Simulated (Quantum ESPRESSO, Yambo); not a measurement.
## Mg2Si (Fm-3m): G0W0 in Yambo against the screening cutoff

How does the gap of Mg2Si (Fm-3m) converge in the screening cutoff?

Program: Yambo 5.3.0. Level of theory: PBE and many-body steps on it, plane waves. Results are calculated unless marked as measured.

## Step 1: Set-up

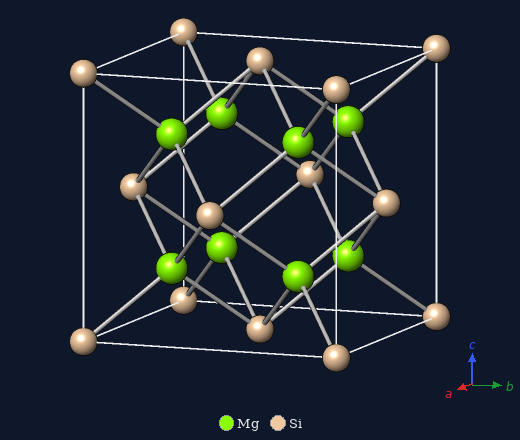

The starting structure, seen slightly off an axis (magnesium green, silicon light orange). This picture shows the conventional cell, with its axes. Some periodic images of atoms are drawn too.

As a file:

```
Mg Si
1.0
     0.00000    3.17500    3.17500
     3.17500    0.00000    3.17500
     3.17500    3.17500    0.00000
Mg Si
2 1
Direct
  0.25000 0.25000 0.25000
  0.75000 0.75000 0.75000
  0.00000 0.00000 0.00000
```

The cell and positions come from the Crystallography Open Database and are kept as given unless a step says otherwise.

## Step 2: 2.5 Ha

This step: Yambo 5.3.0; G0W0 on PBE, plane waves, norm-conserving pseudopotentials.

Now the one-shot GW correction: screening in the RPA, then the self-energy of the levels asked for.

Contents of gw7.in:

```
HF_and_locXC
gw0
dyson
ppa
em1d
rim_cut
RandQpts= 1000000
RandGvec= 1 RL
EXXRLvcs= 76 Ry
VXCRLvcs= 304 Ry
Chimod= "HARTREE"
% BndsRnXp
 1 | 116 |
%
NGsBlkXp= 5 Ry
% LongDrXp
 1 | 1 | 1 |
%
% GbndRnge
 1 | 116 |
%
DysSolver= "n"
ExtendOut
PPAPntXp= 27.21138 eV
% QPkrange
 1 | 1 | 11 | 14 |
 7 | 7 | 11 | 14 |
%
```

Command:

```sh
> OMP_NUM_THREADS=1 mpirun -n 4 yambo -F gw7.in -J gw7 -C gw7 > gw7.log
```

Log:

```text
 Yambo, version 5.3.0

 [02] CORE Variables Setup
 =========================

  [... cell, symmetries and grids as in the set-up ...]

  [02.05] Energies & Occupations
  ==============================

  [X] === General ===
  [X] Electronic Temperature                        :  0.000000  0.000000 [eV K]
  [X] Bosonic    Temperature                        :  0.000000  0.000000 [eV K]
  [X] Finite Temperature mode                       : no
  [X] El. density                                   :  0.37493E+24 [cm-3]
  [X] Fermi Level                                   :  5.863858 [eV]

  [X] === Gaps and Widths ===
  [X] Conduction Band Min                           :  0.202745 [eV]
  [X] Valence Band Max                              :  0.000000 [eV]
  [X] Filled Bands                                  :  12
  [X] Empty Bands                                   :    13   423
  [X] Direct Gap                                    :  1.861212 [eV]
  [X] Direct Gap localized at k                     :  1
  [X] Indirect Gap                                  :  0.202745 [eV]
  [X] Indirect Gap between kpts                     :   1   7
  [X] Last valence band width                       :  2.659366 [eV]
  [X] 1st conduction band width                     :  2.470837 [eV]

 [03] Transferred momenta grid and indexing
 ==========================================

 IBZ Q-points                                      :   8
 BZ  Q-points                                      :   64

 K/Q-points units:
 rlu = crystal or reduced units; cc = cartesian coordinates; iku = interal k-units

 Q [1]          [rlu]:  0.000000  0.000000  0.000000
 Q [2]          [rlu]: -0.54531E-17 -0.54531E-17  0.25000
 Q [3]          [rlu]:  0.10906E-16  0.10906E-16 -0.50000
 Q [4]          [rlu]:  0.74882E-17  0.25000      0.25000
 Q [5]          [rlu]:  0.17297E-16  0.25000      0.50000
 Q [6]          [rlu]:  0.10906E-16  0.25000     -0.25000
 Q [7]          [rlu]: -0.14976E-16 -0.50000     -0.50000
 Q [8]          [rlu]:  0.250000 -0.500000 -0.250000

 [04] Coloumb potential Random Integration (RIM)
 ===============================================

  [04.01] RIM initialization
  ==========================

  * Diagonal components only detected *

  8 x (sBL volume)        :  0.071778 [a.u.]
  sBZ random points       :  1000000
  Points outside the sBZ  :   7968281
  RL volume               :  0.574225 [a.u.]
  Integrated volume       :  0.576510 [a.u.]

  [04.02] RIM integrals
  =====================

  Gamma point sphere radius             :  0.075384 [a.u.]
  Points outside the sphere             :   800476
  [Int_sBZ(q=0) 1/q^2]*(Vol_sBZ)^(-1/3) =:  7.776341
                                 should be <:  7.795600

  Summary of Coulomb integrals for non-metallic bands |Q|[au] RIM/Bare

  Q [1] 0.100000E-4 0.997530 * Q [2] 0.226729 1.068569
  Q [4] 0.261805 1.067204 * Q [6] 0.370248 1.029847
  Q [5] 0.434154 1.022730 * Q [3] 0.453459 1.020753
  Q [7] 0.523609 1.017560 * Q [8] 0.585413 1.014308

 [WARNING] [Xp] User bands 1-116 break level degeneracy

 [05] Dipoles
 ============

  [05.01] Setup: observables and procedures
  =========================================

 [06] Dynamic Dielectric Matrix (PPA)
 ====================================

 [WR./gw7//ndb.pp]---------------------------------------------------------------
  Brillouin Zone Q/K grids (IBZ/BZ)                :    8   64    8   64
  RL vectors                                       :   5817 [WF]
  Coulomb cutoff potential                         : none
  Electronic Temperature                           :  0.000000 [K]
  Bosonic    Temperature                           :  0.000000 [K]
  PPA    diel. fun.  energies                      : Perdew, Burke & Ernzerhof(X)+Perdew, Burke & Ernzerhof(C)
  wavefunctions                                    : Perdew, Burke & Ernzerhof(X)+Perdew, Burke & Ernzerhof(C)
  Global Gauge                                     : length
  X matrix size                                    :   89
  X band range                                     :    1  116
  X e/h energy range                               : -1.000000 -1.000000 [eV]
  X Time ordering                                  : R
  X Hxc Kernel                                     : HARTREE
  X Drude frequency                                :  0.000000  0.000000
  X poles                                          :  100.0000 [o/o]
  RL vectors in the sum                            :   5817
  [r,Vnl] included                                 : yes
  Field direction                                  :  0.577350E-5  0.577350E-5  0.577350E-5
  BZ energy Double Grid                            : no
  BZ energy DbGd points                            : 0
  BZ Q point size factor                           : -1.000000
  X Optical Averaged directions                    : none

 [07] Local Exchange-Correlation + Non-Local Fock
 ================================================

 [VXC] Plane waves :   38781
 [EXS] Plane waves :   4957

 QP @ state[ 1 ] K range:  1  1
 QP @ state[ 1 ] b range:  11  14
 QP @ state[ 2 ] K range:   7   7
 QP @ state[ 2 ] b range:  11  14

 [xc] Functional : Perdew, Burke & Ernzerhof(X)+Perdew, Burke & Ernzerhof(C)
 [xc] LIBXC used to calculate xc functional
  PP Number of Atomic Species                      :  2
  NLCC RL compoments                               :   38781
  PP Number of Atomic Species                      :  2
  NLCC RL compoments                               :   38781

 [xc] E_xc :  -17.07147 [Ha]
      E_xc :  -34.14294 [Ry]

  Local XC kind (lXC) : Perdew, Burke & Ernzerhof(X)+Perdew, Burke & Ernzerhof(C)
  Non-Local XC kind (nlXC) : Hartree-Fock

  Corrections @ K [1] :  [eV]
 <11|nlXC|11> = -11.28485  0.27313E-17 <11|lXC|11> = -10.07632 -0.94406E-16
 <12|nlXC|12> = -11.28479  0.14414E-16 <12|lXC|12> = -10.07632 -0.47206E-16
 <13|nlXC|13> = -5.185834 -0.20292E-17 <13|lXC|13> = -9.238954  0.14031E-21
 <14|nlXC|14> = -5.462889 -0.15795E-18 <14|lXC|14> = -9.525676  0.23602E-15

  Corrections @ K [7] :  [eV]
 <11|nlXC|11> = -11.85470 -0.57086E-18 <11|lXC|11> = -9.783830  0.42045E-20
 <12|nlXC|12> = -11.85467 -0.38431E-17 <12|lXC|12> = -9.783830 -0.17701E-16
 <13|nlXC|13> = -4.453223  0.31947E-17 <13|lXC|13> = -7.735276 -0.88509E-17
 <14|nlXC|14> = -5.995907  0.37987E-17 <14|lXC|14> = -9.451224  0.70806E-16

 [08] Dyson equation: Newton solver
 ==================================

  [08.01] G0W0 (W PPA)
  ====================

  [  GW  ] Bands range     :    1  116
  [GW/PPA] G damping       :  0.100000 [eV]

  QP @ state[ 1 ] K range:  1  1
  QP @ state[ 1 ] b range:  11  14
  QP @ state[ 2 ] K range:   7   7
  QP @ state[ 2 ] b range:  11  14

   Sc/G bands                                       :    1  116
   Sc/G damping                                     :  0.100000 ev
   Sc bands terminator                              : no
   Sx RL components                                 :   4957

   QP @ state[ 1 ] K range                          :  1  1
   QP @ state[ 1 ] b range                          :  11  14
   QP @ state[ 2 ] K range                          :   7   7
   QP @ state[ 2 ] b range                          :  11  14
   GF energies kind                                 : Perdew, Burke & Ernzerhof(X)+Perdew, Burke & Ernzerhof(C)
   GF WF`s kind                                     : Perdew, Burke & Ernzerhof(X)+Perdew, Burke & Ernzerhof(C)
   Xs energies kind                                 : Perdew, Burke & Ernzerhof(X)+Perdew, Burke & Ernzerhof(C)
   Xs WF`s kind                                     : Perdew, Burke & Ernzerhof(X)+Perdew, Burke & Ernzerhof(C)

 [11] Game Over & Game summary
```

Elapsed: 50 s, on 4 MPI ranks of Arm Neoverse V1, shared host; peak memory 1.6 GiB.

This step gave:

```yaml
g0w0_gap_on_the_points_computed: 0.5429 eV
starting_gap_on_the_mesh: 0.2027 eV
k_of_the_valence_top: 0, 0, 0
k_of_the_conduction_bottom: 0, -0.5, -0.5
least_direct_g0w0_gap_on_the_computed_points: 2.358 eV
z_at_the_valence_top: 0.7611
z_at_the_conduction_bottom: 0.7819
```

The gap on the mesh goes from 0.20 eV to 0.54 eV, a correction of +0.34 eV.

## Step 3: 4 Ha

gw8.in, as its differences from gw7.in of step 2:

```diff
@@ -14,3 +14,3 @@
 %
-NGsBlkXp= 5 Ry
+NGsBlkXp= 8 Ry
 % LongDrXp
```

Command:

```sh
> OMP_NUM_THREADS=1 mpirun -n 4 yambo -F gw8.in -J gw8 -C gw8 > gw8.log
```

Log:

```text
 Yambo, version 5.3.0

 [02] CORE Variables Setup
 =========================

  [... cell, symmetries and grids as in the set-up ...]

  [02.05] Energies & Occupations
  ==============================

  [X] === General ===
  [X] Electronic Temperature                        :  0.000000  0.000000 [eV K]
  [X] Bosonic    Temperature                        :  0.000000  0.000000 [eV K]
  [X] Finite Temperature mode                       : no
  [X] El. density                                   :  0.37493E+24 [cm-3]
  [X] Fermi Level                                   :  5.863858 [eV]

  [X] === Gaps and Widths ===
  [X] Conduction Band Min                           :  0.202745 [eV]
  [X] Valence Band Max                              :  0.000000 [eV]
  [X] Filled Bands                                  :  12
  [X] Empty Bands                                   :    13   423
  [X] Direct Gap                                    :  1.861212 [eV]
  [X] Direct Gap localized at k                     :  1
  [X] Indirect Gap                                  :  0.202745 [eV]
  [X] Indirect Gap between kpts                     :   1   7
  [X] Last valence band width                       :  2.659366 [eV]
  [X] 1st conduction band width                     :  2.470837 [eV]

 [03] Transferred momenta grid and indexing
 ==========================================

 IBZ Q-points                                      :   8
 BZ  Q-points                                      :   64

 K/Q-points units:
 rlu = crystal or reduced units; cc = cartesian coordinates; iku = interal k-units

 Q [1]          [rlu]:  0.000000  0.000000  0.000000
 Q [2]          [rlu]: -0.54531E-17 -0.54531E-17  0.25000
 Q [3]          [rlu]:  0.10906E-16  0.10906E-16 -0.50000
[...]
NLCC RL compoments                               :   38781
  PP Number of Atomic Species                      :  2
  NLCC RL compoments                               :   38781

 [xc] E_xc :  -17.07147 [Ha]
      E_xc :  -34.14294 [Ry]

  Local XC kind (lXC) : Perdew, Burke & Ernzerhof(X)+Perdew, Burke & Ernzerhof(C)
  Non-Local XC kind (nlXC) : Hartree-Fock

  Corrections @ K [1] :  [eV]
 <11|nlXC|11> = -11.28485  0.27313E-17 <11|lXC|11> = -10.07632 -0.94406E-16
 <12|nlXC|12> = -11.28479  0.14414E-16 <12|lXC|12> = -10.07632 -0.47206E-16
 <13|nlXC|13> = -5.185834 -0.20292E-17 <13|lXC|13> = -9.238954  0.14031E-21
[...]
Corrections @ K [7] :  [eV]
[...]
<13|nlXC|13> = -4.453223  0.31947E-17 <13|lXC|13> = -7.735276 -0.88509E-17
 <14|nlXC|14> = -5.995907  0.37987E-17 <14|lXC|14> = -9.451224  0.70806E-16

 [08] Dyson equation: Newton solver
 ==================================

  [08.01] G0W0 (W PPA)
  ====================

  [  GW  ] Bands range     :    1  116
  [GW/PPA] G damping       :  0.100000 [eV]

  QP @ state[ 1 ] K range:  1  1
  QP @ state[ 1 ] b range:  11  14
  QP @ state[ 2 ] K range:   7   7
  QP @ state[ 2 ] b range:  11  14

   Sc/G bands                                       :    1  116
   Sc/G damping                                     :  0.100000 ev
   Sc bands terminator                              : no
   Sx RL components                                 :   4957

   QP @ state[ 1 ] K range                          :  1  1
   QP @ state[ 1 ] b range                          :  11  14
   QP @ state[ 2 ] K range                          :   7   7
   QP @ state[ 2 ] b range                          :  11  14
   GF energies kind                                 : Perdew, Burke & Ernzerhof(X)+Perdew, Burke & Ernzerhof(C)
   GF WF`s kind                                     : Perdew, Burke & Ernzerhof(X)+Perdew, Burke & Ernzerhof(C)
   Xs energies kind                                 : Perdew, Burke & Ernzerhof(X)+Perdew, Burke & Ernzerhof(C)
   Xs WF`s kind                                     : Perdew, Burke & Ernzerhof(X)+Perdew, Burke & Ernzerhof(C)

 [11] Game Over & Game summary
```

Run time: 68 s. Hardware: 4 MPI ranks; peak memory 1.6 GiB; 4.5 min of CPU time.

Numbers from this step:

```
G0W0 gap on the points computed              : 0.6122 eV
starting gap on the mesh                     : 0.2027 eV
k of the valence top                         : 0, 0, 0
k of the conduction bottom                   : 0, -0.5, -0.5
least direct G0W0 gap on the computed points : 2.359 eV
Z at the valence top                         : 0.7594
Z at the conduction bottom                   : 0.7813
```

Against the run before, the gap moves by +0.069 eV.

## Step 4: 8 Ha

gw9.in, as its differences from gw8.in of step 3:

```diff
@@ -14,3 +14,3 @@
 %
-NGsBlkXp= 8 Ry
+NGsBlkXp= 16 Ry
 % LongDrXp
```

Command:

```sh
> OMP_NUM_THREADS=1 mpirun -n 4 yambo -F gw9.in -J gw9 -C gw9 > gw9.log
```

Log:

```text
 Yambo, version 5.3.0

 [02] CORE Variables Setup
 =========================

  [... cell, symmetries and grids as in the set-up ...]

  [02.05] Energies & Occupations
  ==============================

  [X] === General ===
  [X] Electronic Temperature                        :  0.000000  0.000000 [eV K]
  [X] Bosonic    Temperature                        :  0.000000  0.000000 [eV K]
  [X] Finite Temperature mode                       : no
  [X] El. density                                   :  0.37493E+24 [cm-3]
[...]
QP @ state[ 1 ] b range                          :  11  14
   QP @ state[ 2 ] K range                          :   7   7
   QP @ state[ 2 ] b range                          :  11  14
   GF energies kind                                 : Perdew, Burke & Ernzerhof(X)+Perdew, Burke & Ernzerhof(C)
   GF WF`s kind                                     : Perdew, Burke & Ernzerhof(X)+Perdew, Burke & Ernzerhof(C)
   Xs energies kind                                 : Perdew, Burke & Ernzerhof(X)+Perdew, Burke & Ernzerhof(C)
   Xs WF`s kind                                     : Perdew, Burke & Ernzerhof(X)+Perdew, Burke & Ernzerhof(C)

 [11] Game Over & Game summary
```

Run time: 4.2 min. Hardware: 4 MPI ranks; peak memory 1.7 GiB.

This step gave:

```yaml
g0w0_gap_on_the_points_computed: 0.6229 eV
starting_gap_on_the_mesh: 0.2027 eV
k_of_the_valence_top: 0, 0, 0
k_of_the_conduction_bottom: 0, -0.5, -0.5
least_direct_g0w0_gap_on_the_computed_points: 2.356 eV
```

Against the run before, the gap moves by +0.011 eV.

## Step 5: 10 Ha

gw10.in, as its differences from gw9.in of step 4:

```diff
@@ -14,3 +14,3 @@
 %
-NGsBlkXp= 16 Ry
+NGsBlkXp= 20 Ry
 % LongDrXp
```

Command:

```sh
> OMP_NUM_THREADS=1 mpirun -n 4 yambo -F gw10.in -J gw10 -C gw10 > gw10.log
```

Log:

```text
 Yambo, version 5.3.0

 [02] CORE Variables Setup
 =========================

  [... cell, symmetries and grids as in the set-up ...]

  [02.05] Energies & Occupations
  ==============================

  [X] === General ===
  [X] Electronic Temperature                        :  0.000000  0.000000 [eV K]
  [X] Bosonic    Temperature                        :  0.000000  0.000000 [eV K]
  [X] Finite Temperature mode                       : no
  [X] El. density                                   :  0.37493E+24 [cm-3]
[...]
QP @ state[ 1 ] b range                          :  11  14
   QP @ state[ 2 ] K range                          :   7   7
   QP @ state[ 2 ] b range                          :  11  14
   GF energies kind                                 : Perdew, Burke & Ernzerhof(X)+Perdew, Burke & Ernzerhof(C)
   GF WF`s kind                                     : Perdew, Burke & Ernzerhof(X)+Perdew, Burke & Ernzerhof(C)
   Xs energies kind                                 : Perdew, Burke & Ernzerhof(X)+Perdew, Burke & Ernzerhof(C)
   Xs WF`s kind                                     : Perdew, Burke & Ernzerhof(X)+Perdew, Burke & Ernzerhof(C)

 [11] Game Over & Game summary
```

The job ended after 7.1 min (4 MPI ranks; peak memory 1.7 GiB; 28 min of CPU time).

This step gave:

```
G0W0 gap on the points computed              : 0.6234 eV
starting gap on the mesh                     : 0.2027 eV
k of the valence top                         : 0, 0, 0
k of the conduction bottom                   : 0, -0.5, -0.5
least direct G0W0 gap on the computed points : 2.356 eV
```

Against the run before, the gap moves by +0.0005 eV.

## Step 6: 12.5 Ha

gw11.in, as its differences from gw10.in of step 5:

```diff
@@ -14,3 +14,3 @@
 %
-NGsBlkXp= 20 Ry
+NGsBlkXp= 25 Ry
 % LongDrXp
```

Command:

```sh
> OMP_NUM_THREADS=1 mpirun -n 4 yambo -F gw11.in -J gw11 -C gw11 > gw11.log
```

Log:

```text
 Yambo, version 5.3.0

 [02] CORE Variables Setup
 =========================

  [... cell, symmetries and grids as in the set-up ...]

  [02.05] Energies & Occupations
  ==============================

  [X] === General ===
  [X] Electronic Temperature                        :  0.000000  0.000000 [eV K]
  [X] Bosonic    Temperature                        :  0.000000  0.000000 [eV K]
  [X] Finite Temperature mode                       : no
  [X] El. density                                   :  0.37493E+24 [cm-3]
[...]
QP @ state[ 1 ] b range                          :  11  14
   QP @ state[ 2 ] K range                          :   7   7
   QP @ state[ 2 ] b range                          :  11  14
   GF energies kind                                 : Perdew, Burke & Ernzerhof(X)+Perdew, Burke & Ernzerhof(C)
   GF WF`s kind                                     : Perdew, Burke & Ernzerhof(X)+Perdew, Burke & Ernzerhof(C)
   Xs energies kind                                 : Perdew, Burke & Ernzerhof(X)+Perdew, Burke & Ernzerhof(C)
   Xs WF`s kind                                     : Perdew, Burke & Ernzerhof(X)+Perdew, Burke & Ernzerhof(C)

 [11] Game Over & Game summary
```

It took 13 min on 4 MPI ranks; peak memory 1.8 GiB.

This step gave:

```yaml
g0w0_gap_on_the_points_computed: 0.6237 eV
starting_gap_on_the_mesh: 0.2027 eV
k_of_the_valence_top: 0, 0, 0
k_of_the_conduction_bottom: 0, -0.5, -0.5
least_direct_g0w0_gap_on_the_computed_points: 2.357 eV
```

Against the run before, the gap moves by +0.0003 eV.

## Step 7: Side by side

Times are wall times on 4 MPI ranks of Arm Neoverse V1, shared host, good to a factor of about two.

```tsv
run	mesh	bands	screening cutoff (eV)	DFT gap (eV)	gap on the mesh (eV)	direct (eV)	time
2.5 Ha	4×4×4	116	68	0.203	0.543	2.358	50 s
4 Ha	4×4×4	116	108.8	0.203	0.612	2.359	68 s
8 Ha	4×4×4	116	217.7	0.203	0.623	2.356	4.2 min
10 Ha	4×4×4	116	272.1	0.203	0.623	2.356	7.1 min
12.5 Ha	4×4×4	116	340.1	0.203	0.624	2.357	13 min
```

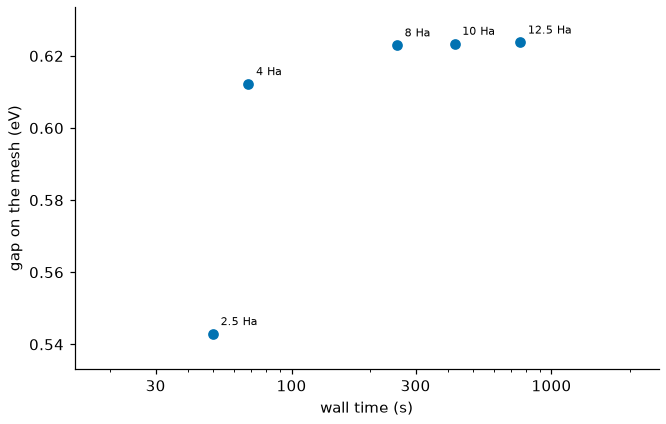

Result against wall time.

## Step 8: Outcome

| Quantity | Value |
| --- | --- |
| 2.5 Ha | 0.543 eV |
| 4 Ha | 0.612 eV |
| 8 Ha | 0.623 eV |
| 10 Ha | 0.623 eV |
| 12.5 Ha | 0.624 eV |
| known limits | not at the basis limit; coarse k mesh |

What this shows: The setting moved: screening cutoff. From 2.5 Ha to 12.5 Ha the gap moves by +0.08 eV, for 15 times the time. It holds to 0.03 eV from 4 Ha on. Bands and screening cutoff are coupled, so a series along one setting does not show full convergence. Bands and cutoff are finite, so the gap is not at the basis limit. The miss can reach some tenths of an eV and take either sign; the mesh is an error of its own. In the G0W0 runs levels were corrected at 2 k points alone, so a gap called «on the mesh» is the least over those, and an edge elsewhere would be missed. The 4×4×4 mesh is coarse for this cell, which bears on the long-range parts of exchange and screening.

[Paths, hosts, dates, memory and timing lines, banners, echoed tables and standing remarks are left out of the program output.]

[Logs are printed without paths, hosts, clocks, repeated set-up lines and the standing remarks that a program may print on its own settings, such as how far it seeks lower states.]

[Runs of the session that timed out or met a known fault of the program may be left out.]

[Hosts, paths, dates, database ids (printed as entryN), source tags and the programs' standing remarks are cut or masked in the printed files.]

[This study's Quantum ESPRESSO runs used version 7.5.]
